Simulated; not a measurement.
**C (110): a search for reconstruction**

The task, for C: test whether the (110) surface reconstructs in a wider cell.

Program: an electronic-structure code. Level of theory: DFT PBEsol, scalar-relativistic, plane waves, PAW. These are calculated values, not measurements.

1 further run of the same task is left out (set aside as unsound or not needed).

**1. The structure to begin with**

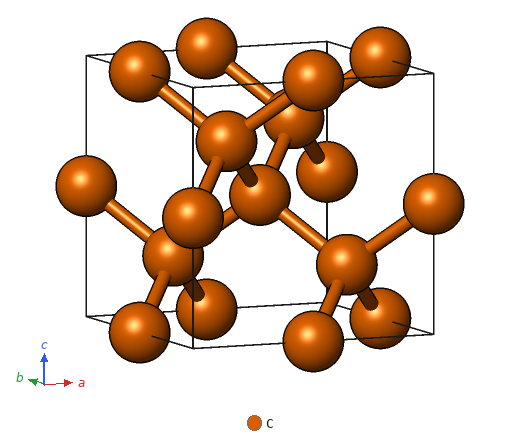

The starting structure, seen slightly off an axis (carbon orange). The cell drawn here is the conventional one.

Structure file:

```cif
data_structure
_symmetry_space_group_name_H-M 'Fd-3m:1'
_symmetry_Int_Tables_number 227
_cell_length_a 3.5538
_cell_length_b 3.5538
_cell_length_c 3.5538
_cell_angle_alpha 90.000
_cell_angle_beta 90.000
_cell_angle_gamma 90.000
_cell_volume 44.88
loop_
_atom_site_label
_atom_site_type_symbol
_atom_site_symmetry_multiplicity
_atom_site_Wyckoff_symbol
_atom_site_fract_x
_atom_site_fract_y
_atom_site_fract_z
_atom_site_occupancy
C1 C 8 a 0.50000 0.00000 0.50000 1
```

This cell was relaxed beforehand with the same method: volume 5.61 Å³/atom, gap on the mesh 4.07 eV.

**2. Slab for the search**

Miller indices refer to the conventional cell of the relaxed bulk, Fd-3m (No. 227): a = 3.554 Å, b = 3.554 Å, c = 3.554 Å, α = 90.00°, β = 90.00°, γ = 90.00°.

A (110) slab, 6.3 Å thick as cut, with 15 Å of vacuum, in a 1×2 surface cell; its outer planes are C (top) and C (bottom).

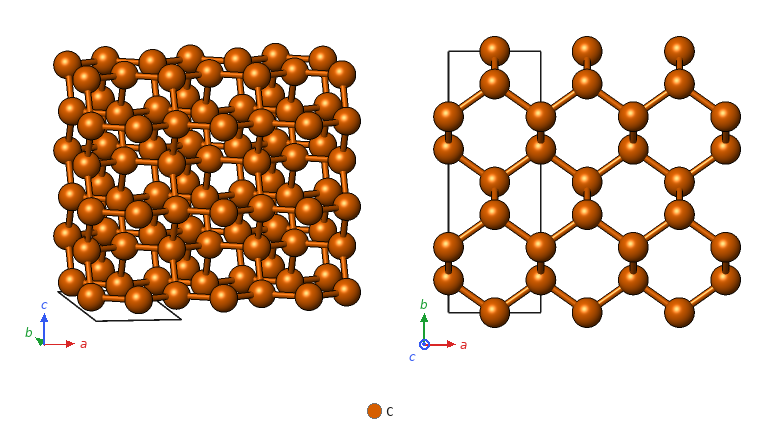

The slab as cut, seen from the side (left, normal up) and from above (right); carbon orange. 3×1 surface cells are drawn, with atoms on the cell's edges repeated; the outline under the slab is one cell, and the vacuum is left out.

**3. Symmetric start**

input.yaml reads:

```yaml
crystal:
  lattice:
    - [2.5129226041, 0.0, 0.0]
    - [0.0, 7.1076184558, 0.0]
    - [0.0, 0.0, 21.2823065103]
  atoms:
    - { symbol: C, position: [0.5, 0.5, 0.3524054123] }
    - { symbol: C, position: [0.5, 0.0, 0.3524054123] }
    - { symbol: C, position: [0.0, 0.625, 0.3524054123] }
    - { symbol: C, position: [0.0, 0.125, 0.3524054123] }
    - { symbol: C, position: [0.0, 0.75, 0.4114432474] }
    - { symbol: C, position: [0.0, 0.25, 0.4114432474] }
    - { symbol: C, position: [0.5, 0.875, 0.4114432474] }
    - { symbol: C, position: [0.5, 0.375, 0.4114432474] }
    - { symbol: C, position: [0.5, 0.0, 0.4704810825] }
    - { symbol: C, position: [0.5, 0.5, 0.4704810825] }
    - { symbol: C, position: [0.0, 0.125, 0.4704810825] }
    - { symbol: C, position: [0.0, 0.625, 0.4704810825] }
    - { symbol: C, position: [0.0, 0.25, 0.5295189175] }
    - { symbol: C, position: [0.0, 0.75, 0.5295189175] }
    - { symbol: C, position: [0.5, 0.375, 0.5295189175] }
    - { symbol: C, position: [0.5, 0.875, 0.5295189175] }
    - { symbol: C, position: [0.5, 0.5, 0.5885567526] }
    - { symbol: C, position: [0.5, 0.0, 0.5885567526] }
    - { symbol: C, position: [0.0, 0.625, 0.5885567526] }
    - { symbol: C, position: [0.0, 0.125, 0.5885567526] }
    - { symbol: C, position: [0.0, 0.75, 0.6475945877] }
    - { symbol: C, position: [0.0, 0.25, 0.6475945877] }
    - { symbol: C, position: [0.5, 0.875, 0.6475945877] }
    - { symbol: C, position: [0.5, 0.375, 0.6475945877] }
basis:
  ecutwfc: 420
kpoints:
  mp_grid: { grid: [11, 4, 1] }
hamiltonian:
  xc: pbesol
scf:
  occupations: { method: gaussian, width: 0.05 }
output:
  forces: true
  eigenvalues: true
  write_density: true
  write_potential: true
  elf: true
  volumetric_format: npy
relax:
  adjacent_minimum: "off"
  f_tol: 0.02
  max_steps: 90
  constraints: [{ sites: [0, 1, 2, 3, 4, 5, 6, 7] }]
efield:
  axis: 3
  dipole_correction: true
  ramp_width: 0.04
```

Run with:

```
$ dft run input.yaml --threads 4 --pin off --max-ram 10240MiB --backend cpu --events-out ev --progress --plain --runs-dir out
```

Log:

```text
Warning: RAYON_NUM_THREADS=4 ignored (pool sized by the plan → 4); use --threads N
Engine: dft, x86_64-unknown-linux-gnu
Pseudopotentials: kind: paw
Pseudopotential: C, paw, valence charge 4, recommended cutoff 420 eV (normal), C.paw
Functional definition: PBEsol
  exchange = pbesol_x
  correlation = pbesol_c
Crystal: 24 atoms, lattice volume = 380.121 Å³
Basis set: ecut = 420 eV, 7465 PW (Γ), exchange–correlation on 36×96×288 points (8 copies of the dense FFT grid, shifted against one another)
Bands: 72, of which v1, the nominal top of the filled ones, is band 48 counted from 1 (47 counted from 0)
Symmetry: 8 space group operations
k-points: 18 of 44
Non-local potential: C, projectors of the file, l = 0: 2, l = 1: 2, l = 2: 1
PAW form: soft (Blöchl's): semilocal exchange-correlation on the pseudo side does not see the compensation charge
PAW frozen core: C, regenerated for the run's functional, and the local potential with it (the file was generated under x = pbe(κ = 0.804, μ = 0.2195149727645171), c = pbe(β = 0.06672455060314922))
PAW one-centre angular grid: C, 110 points (default); XC on 64 Gauss nodes
Initial density: superposition of atomic densities (neutral atoms: chi_scale 0, normalization atom), corrected by the library's trained network
Initial wavefunctions: pseudopotential atomic-orbital guess
Functional: x = pbesol(κ = 0.804, μ = 0.12345679012345678), c = pbesol(β = 0.046)
SCF iter   1: F=—  HF=-5904.413219 eV  |F-HF|=—  |Δ(HF+E_count)|=         —  Δρ=1.10e-2  dr2=2.15e0  ethr=1.77e-3  p=0.000 e·Å  D=7.64e-14 V/Å  ΔV_dip=-0.00 eV  dr2_dipole=9.08e-8  V_vac-E_F(+/−)=5.15/5.15 eV  ⟨swp⟩=14.4  Hψ=9887  notcnv=0  defer=150
efield: sawtooth ramp at fractional position 0.9800 (placed from the atoms, in the widest stretch of the axis that holds none; the zero of the levels goes with the place), width 0.0400; the density the first Hamiltonian is built on has a dipole p = 0.000 e·Å; the dipole correction subtracts the counter field D = 7.64e-14 V/Å, which shifts the + side's vacuum level by -0.00 eV against the − side's; the planar-averaged density in the ramp window peaks in size at 1.4e-5 e/Å³
preconditioner: auto → LDOS  [metal: Δε(μ)=0.047 eV  Ē_g=15.012 eV  σ=0.050 eV  W_gap=0.49  n_scr=58 (ndim 8)  ℏωp=18.7 eV  f_vac=0.551  D(μ)=4.40/eV (n_scr^D=22)  β→1.0]
SCF iter   2: F=—  HF=-5904.113731 eV  |F-HF|=—  |Δ(HF+E_count)|=   2.99e-1  Δρ=4.62e-3  dr2=7.93e-2  ethr=1.77e-3  p=0.000 e·Å  D=1.80e-5 V/Å  ΔV_dip=-0.00 eV  dr2_dipole=4.14e-7  V_vac-E_F(+/−)=5.95/5.95 eV  ⟨swp⟩=2.4  Hψ=1908  notcnv=0  defer=334
SCF iter   3: F=—  HF=-5904.100666 eV  |F-HF|=—  |Δ(HF+E_count)|=   1.31e-2  Δρ=1.76e-3  dr2=2.04e-2  ethr=8.26e-5  p=0.000 e·Å  D=5.59e-8 V/Å  ΔV_dip=-0.00 eV  dr2_dipole=2.47e-9  V_vac-E_F(+/−)=6.01/6.01 eV  ⟨swp⟩=3.5  Hψ=2670  notcnv=0  defer=334
SCF iter   4: F=—  HF=-5904.095374 eV  |F-HF|=—  |Δ(HF+E_count)|=   5.29e-3  Δρ=3.73e-4  dr2=1.22e-3  ethr=2.13e-5  p=-0.000 e·Å  D=-7.82e-7 V/Å  ΔV_dip=0.00 eV  dr2_dipole=1.15e-9  V_vac-E_F(+/−)=6.05/6.05 eV  ⟨swp⟩=2.1  Hψ=1689  notcnv=0  defer=334
SCF iter   5: F=—  HF=-5904.095583 eV  |F-HF|=—  |Δ(HF+E_count)|=   2.10e-4  Δρ=9.93e-5  dr2=8.71e-5  ethr=1.27e-6  p=-0.000 e·Å  D=-1.77e-7 V/Å  ΔV_dip=0.00 eV  dr2_dipole=2.73e-10  V_vac-E_F(+/−)=6.07/6.07 eV  ⟨swp⟩=2.3  Hψ=2143  notcnv=0  defer=334
iter 6 did not close the SCF: its close was put off until two iterations running show no level that it waits for move by more than its bar (scf_convergence_deferred on its scf_iter line)
SCF iter   6: F=-5904.095585 eV  HF=-5904.095584 eV  |F-HF|=1.15e-6  |Δ(HF+E_count)|=   6.26e-7  Δρ=2.69e-5  dr2=4.43e-6  ethr=1.04e-8  p=-0.000 e·Å  D=-9.47e-8 V/Å  ΔV_dip=0.00 eV  dr2_dipole=3.42e-12  V_vac-E_F(+/−)=6.07/6.07 eV  ⟨swp⟩=43.8  Hψ=20070  notcnv=0
iter 7 did not close the SCF: its close was put off until two iterations running show no level that it waits for move by more than its bar (scf_convergence_deferred on its scf_iter line)
SCF iter   7: F=-5904.095587 eV  HF=-5904.095586 eV  |F-HF|=2.52e-7  |Δ(HF+E_count)|=   2.31e-6  Δρ=7.27e-6  dr2=2.07e-7  ethr=4.61e-9  p=0.000 e·Å  D=1.18e-8 V/Å  ΔV_dip=-0.00 eV  dr2_dipole=4.33e-13  V_vac-E_F(+/−)=6.07/6.07 eV  ⟨swp⟩=18.2  Hψ=12797  notcnv=0
SCF iter   8: F=-5904.095587 eV  HF=-5904.095587 eV  |F-HF|=2.13e-8  |Δ(HF+E_count)|=   2.94e-7  Δρ=2.02e-6  dr2=2.23e-8  ethr=2.15e-10  p=-0.000 e·Å  D=-1.66e-8 V/Å  ΔV_dip=0.00 eV  dr2_dipole=1.83e-12  V_vac-E_F(+/−)=6.07/6.07 eV  ⟨swp⟩=15.9  Hψ=11551  notcnv=0
SCF 1 converged in 8 iterations: F = -5904.095587 eV  dr2 = 2.23e-8
relax step   1: F+E_penalty+E_count = -5904.09558666 eV  Δ(F+E_penalty+E_count) = +0.000e0 eV  max|allowed force component| = 4.449e0 eV/Å  Δτ_max = 0.0000 Å  (8 SCF iters, dr2 threshold 1.00e-5 eV, accepted)
[... from here on, the SCF cycles and remarks between the steps are left out ...]
relax step   2: F+E_penalty+E_count = -5905.35014516 eV  Δ(F+E_penalty+E_count) = -1.255e0 eV  max|allowed force component| = 2.030e0 eV/Å  Δτ_max = 0.1082 Å  (6 SCF iters, dr2 threshold 1.00e-4 eV, accepted)
relax step   3: F+E_penalty+E_count = -5905.40256923 eV  Δ(F+E_penalty+E_count) = -5.242e-2 eV  max|allowed force component| = 1.824e0 eV/Å  Δτ_max = 0.1827 Å  (6 SCF iters, dr2 threshold 1.00e-4 eV, accepted)
relax step   4: F+E_penalty+E_count = -5905.83094226 eV  Δ(F+E_penalty+E_count) = -4.284e-1 eV  max|allowed force component| = 3.528e-1 eV/Å  Δτ_max = 0.0994 Å  (6 SCF iters, dr2 threshold 1.00e-4 eV, accepted)
relax step   5: F+E_penalty+E_count = -5905.84934079 eV  Δ(F+E_penalty+E_count) = -1.840e-2 eV  max|allowed force component| = 6.109e-2 eV/Å  Δτ_max = 0.0117 Å  (7 SCF iters, dr2 threshold 7.78e-6 eV, accepted)
relax step   6: F+E_penalty+E_count = -5905.84946277 eV  Δ(F+E_penalty+E_count) = -1.220e-4 eV  max|allowed force component| = 2.022e-2 eV/Å  Δτ_max = 0.0014 Å  (4 SCF iters, accepted)
relax step   7: F+E_penalty+E_count = -5905.84947416 eV  Δ(F+E_penalty+E_count) = -1.139e-5 eV  max|allowed force component| = 4.632e-4 eV/Å  Δτ_max = 0.0003 Å  (4 SCF iters, accepted)
WARN: The output density's exchange-correlation potential varies sharply where the density is thin. Do not read a vacuum level from v_tot or v_xc, or from such a field of the output density. On a cell that repeats whose density bears no net charge and no dipole along the vacuum's axis use v_es (v_loc + v_h of the components); under efield.dipole_correction with no amplitude use v_es + v_field, which holds any external_charges[].barrier, or the levels of the report's work_function block, which leave it out; under a non-zero efield.amplitude the vacuum is tilted and has no level; on a cell that repeats and bears such a dipole with no correction it is tilted too, and efield.dipole_correction with no amplitude gives each side of its ramp a level where efield: is served; in a cell that repeats whose density bears a net charge (total_charge, or a fill off its count) it is curved and has none; of a slab under crystal.periodic whose density bears no net charge use v_es, which has a level on each side, short of where the two are joined; of another it falls or rises all the way out and has none; of a slab beside external_charges read slab_vacuum_level instead, which it has where they leave it neutral. The grid or the basis barely resolves most such structure, and the values can differ between equally converged runs; as a rule a tighter scf.convergence.dr2_threshold does not remove it. Where the density itself ripples (under the LDA too) a higher basis.ecutwfc lessens it. The files hold the spikes' plane waves up to the density's cutoff. Files: v_tot_of_output_density and the like, and their columns of v_z.tsv (output.write_potential); v_xc_of_output_density and the like, and their columns of v_comp_z.tsv (output.write_potential_components). Measured: with its Gaussian average of σ = 0.25 Å subtracted twice, the exchange-correlation potential is over 0.1 eV at 148 of the grid points where the equally averaged density (valence and model cores) is under 1e-3 e/Å³, and 0.208 eV at the most among them, at an averaged density of 2.7e-7 e/Å³. The input density's (outcome.potential() and, of a run that writes arrays, v_tot and v_xc) is over 0.1 eV, so measured, at 92 points of its own thin density, 0.177 eV at the most. See output.write_potential in the manual, Limitations
SCF converged after 4 iterations
Free energy (F): -5905.849474 eV
Harris-Foulkes:  -5905.849474 eV  (|F-HF|=7.46e-9)
Internal energy: -5905.843526 eV  (E = F + TS)
E sigma→0 (E₀):  -5905.846500 eV
Entropy (-TS):   -0.005948 eV (-0.248 meV/atom)
Fermi energy:    1.114204 eV
Dipole field:    D = 0.029630 V/Å  (p = 0.062242 e·Å, saw-weighted, corrected)
Work function:   Φ+ = 5.4767 eV   Φ− = 6.1073 eV
Levels:          The Fermi level and band energies are counted from a zero that moves with the ramp; work functions are not
--- Per-component energies (eV) ---
  E_band       = -754.603864
  E_kinetic    = 2186.192943
  E_local      = -71768.738160  (includes V_loc(G=0)·N_el)
  E_nonlocal   = 645.197625
  E_hartree    = 34886.775284
  E_xc         = -1149.312763
  E_vxc        = -1429.942514  (∫ρ·V_xc dr)
  E_paw        = -2286.655059  (= ΣΔE_a)
  E_vpaw       = -160.935907  (= ΣTr[D̂ρ^β])
  E_aug_tail   = 0.000202  (compensation charges beyond the density's cutoff)
  E_efield     = 0.000922  (sawtooth field / dipole correction)
  E_vefield    = 0.073610  (∫n·V_field dr)
  E_ewald      = 31580.189068
  E_core_change = 0.506412  (= ΣΔE_core)
  E_smearing   = -0.005948  (= −TS)
  E_closure    = -0.000000  (closes the sum)
  Σ components = -5905.849474   (vs F -5905.849474, Δ=0.00e0)
--- Forces (eV/Å), atoms counted from 1 ---
  atom   1  C      0.00000000     4.45984875     1.16711685
  atom   2  C      0.00000000     4.45984875     1.16711685
  atom   3  C      0.00000000    -4.45984875     1.16711685
  atom   4  C      0.00000000    -4.45984875     1.16711685
  atom   5  C     -0.00000000     1.01382977    -1.16659313
  atom   6  C     -0.00000000     1.01382977    -1.16659313
  atom   7  C      0.00000000    -1.01382977    -1.16659313
  atom   8  C      0.00000000    -1.01382977    -1.16659313
  atom   9  C      0.00000000     0.00017319     0.00006418
  atom  10  C      0.00000000     0.00017319     0.00006418
  atom  11  C      0.00000000    -0.00017319     0.00006418
  atom  12  C      0.00000000    -0.00017319     0.00006418
  atom  13  C      0.00000000    -0.00041419    -0.00032963
  atom  14  C      0.00000000    -0.00041419    -0.00032963
  atom  15  C      0.00000000     0.00041419    -0.00032963
  atom  16  C      0.00000000     0.00041419    -0.00032963
  atom  17  C      0.00000000     0.00006634    -0.00046319
  atom  18  C      0.00000000     0.00006634    -0.00046319
  atom  19  C      0.00000000    -0.00006634    -0.00046319
  atom  20  C      0.00000000    -0.00006634    -0.00046319
  atom  21  C     -0.00000000    -0.00015633     0.00021534
  atom  22  C     -0.00000000    -0.00015633     0.00021534
  atom  23  C      0.00000000     0.00015633     0.00021534
  atom  24  C      0.00000000     0.00015633     0.00021534
  max |Σ_I F_I| component: 4.16e-5 eV/Å
--- Band table (eV; the first three rows and the last of 18) ---
  k-point 0: bands = ["-20.6976", "-19.3148", "-18.5105", "-18.3307", "-17.1669", "-17.0589", "-16.9885", "-15.3108", "-14.9497", "-14.2768", "-12.3372", "-11.9926", "-11.8894", "-11.0881", "-10.9909", "-10.6520", "-8.4242", "-8.1327", "-7.9898", "-7.8777", "-7.5375", "-5.8660", "-5.5133", "-5.2818", "-5.2636", "-4.8352", "-4.8004", "-4.7564", "-4.1728", "-3.6836", "-3.2015", "-3.1257", "-3.0282", "-3.0171", "-2.8557", "-2.6042", "-2.5393", "-2.4333", "-2.2762", "-2.0113", "-1.7057", "-1.4092", "-0.5587", "-0.1206", "0.4187", "0.6834", "0.8088", "1.2863", "1.3070", "1.9471", "2.8839", "4.2775", "5.5795", "6.0858", "6.4972", "6.6177", "6.6290", "6.6864", "6.8974", "7.3861", "7.5387", "7.9176", "8.0509", "8.1246", "8.2518", "8.3398", "8.5010", "8.6591", "9.0155", "9.1668", "9.5237", "9.5246"]
[... 3 lines left out ...]
--- Relaxed structure (7 steps of the walk, 7 accepted, 0 SCFs on fresh bases) ---
  F+E_penalty+E_count = -5905.84947416 eV   max|allowed force component| = 4.632e-4 eV/Å
  atoms:
    - { symbol: C, position: [0.5, 0.5, 0.3524054123] }
    - { symbol: C, position: [0.5, 0.0, 0.3524054123] }
    - { symbol: C, position: [0.0, 0.625, 0.3524054123] }
    - { symbol: C, position: [0.0, 0.125, 0.3524054123] }
    - { symbol: C, position: [0.0, 0.75, 0.4114432474] }
    - { symbol: C, position: [0.0, 0.25, 0.4114432474] }
    - { symbol: C, position: [0.5, 0.875, 0.4114432474] }
    - { symbol: C, position: [0.5, 0.375, 0.4114432474] }
    - { symbol: C, position: [0.5, 0.0010102388887710488, 0.470550607158735] }
    - { symbol: C, position: [0.5, 0.5010102388887709, 0.470550607158735] }
    - { symbol: C, position: [1.9459638316923348e-35, 0.12398976111122896, 0.470550607158735] }
    - { symbol: C, position: [1.9459638316923348e-35, 0.6239897611112288, 0.470550607158735] }
    - { symbol: C, position: [-2.305218692927843e-34, 0.25059602915537255, 0.5292257723178629] }
    - { symbol: C, position: [-4.604449804835094e-34, 0.7505960291553725, 0.5292257723178629] }
    - { symbol: C, position: [0.5, 0.3744039708446274, 0.5292257723178629] }
    - { symbol: C, position: [0.5, 0.8744039708446275, 0.5292257723178629] }
    - { symbol: C, position: [0.5, 0.5048797504070156, 0.5898644687749847] }
    - { symbol: C, position: [0.5, 0.004879750407015567, 0.5898644687749847] }
    - { symbol: C, position: [-3.4488466678608767e-34, 0.6201202495929843, 0.5898644687749847] }
    - { symbol: C, position: [2.874038889884064e-34, 0.12012024959298444, 0.5898644687749847] }
    - { symbol: C, position: [1.5447959033126844e-34, 0.7647907108194196, 0.6393974789968104] }
    - { symbol: C, position: [-1.526833160250909e-34, 0.2647907108194197, 0.6393974789968104] }
    - { symbol: C, position: [0.5, 0.8602092891805804, 0.6393974789968104] }
    - { symbol: C, position: [0.5, 0.36020928918058037, 0.6393974789968104] }
```

Run time: 2.1 min. Hardware: 4 threads of Intel Xeon Platinum 8259CL at 2.50GHz (Skylake/Cascade Lake), shared host; peak memory 1.1 GiB.

Relaxation path:

| step | energy from step 1 (eV/cell) | largest force component (eV/Å) |
| --- | --- | --- |
| 1 | 0.0000 | 4.4492 |
| 2 | -1.2546 | 2.0298 |
| 3 | -1.3070 | 1.8243 |
| 4 | -1.7354 | 0.3528 |
| 5 | -1.7538 | 0.0611 |
| 6 | -1.7539 | 0.0202 |
| 7 | -1.7539 | 0.0005 |

Step 1 is the start.

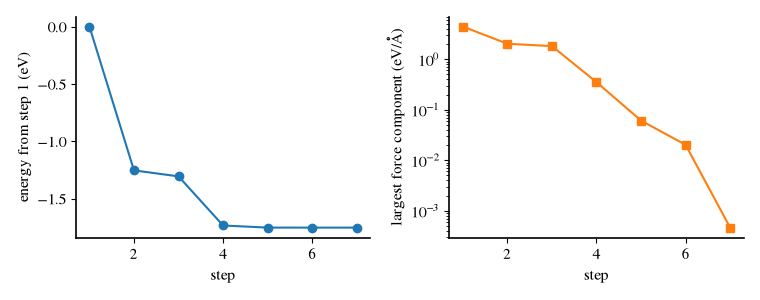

Energy and largest force along the relaxation.

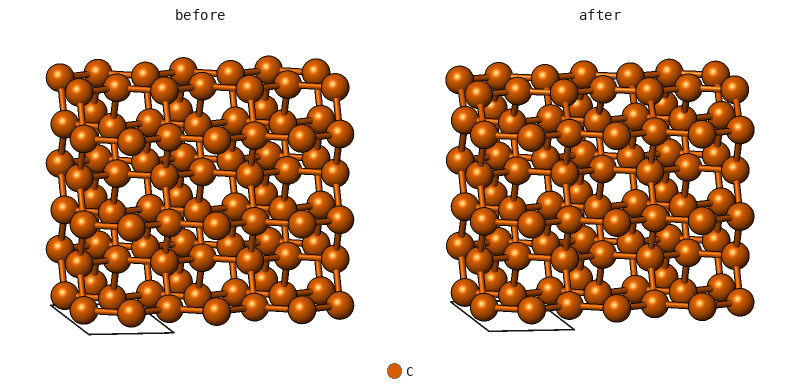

Before and after, at one scale.

The cell repeats along c, and a dipole correction in the vacuum removes the field between the copies.

Atoms 1, 2, 3, 4, 5, 6, 7, 8, counted from 1, stay fixed.

Read from this run: work function 5.48 eV (top face), 6.11 eV (bottom face); dipole along +c 0.062 e·Å per cell.

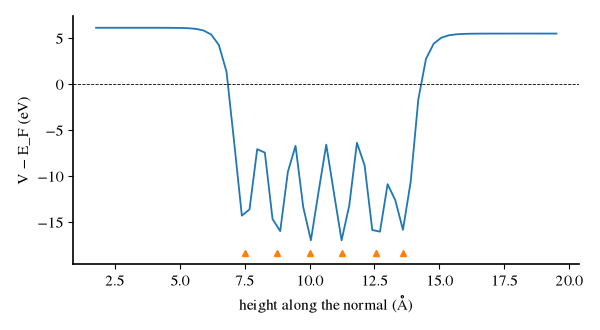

Plane-averaged electrostatic potential energy of an electron across the slab, counted from the Fermi level; triangles mark the atomic planes. The flat parts are the vacuum levels.

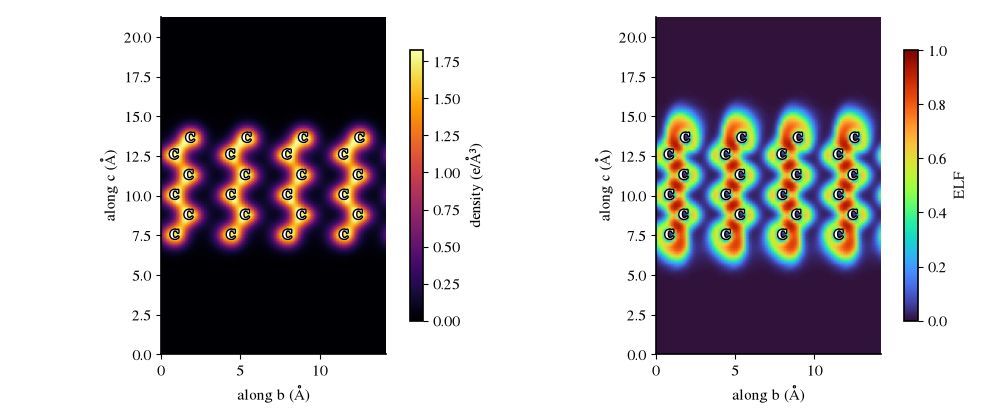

Density (left) and ELF (right) in a lattice plane of the grid's cell (edges 7.11 and 21.28 Å, at 0.000 of the third edge), which holds C. Only atoms in the plane are labelled. Both are smooth fields of the valence electrons: close to the nuclei they are not physical.

The highest ELF values outside the cores: 0.95 on the C–C line, 0.7 Å from C; 0.85 beside C, off the lines to its neighbours, 0.8 Å from C.

[end of part 1 of 4]
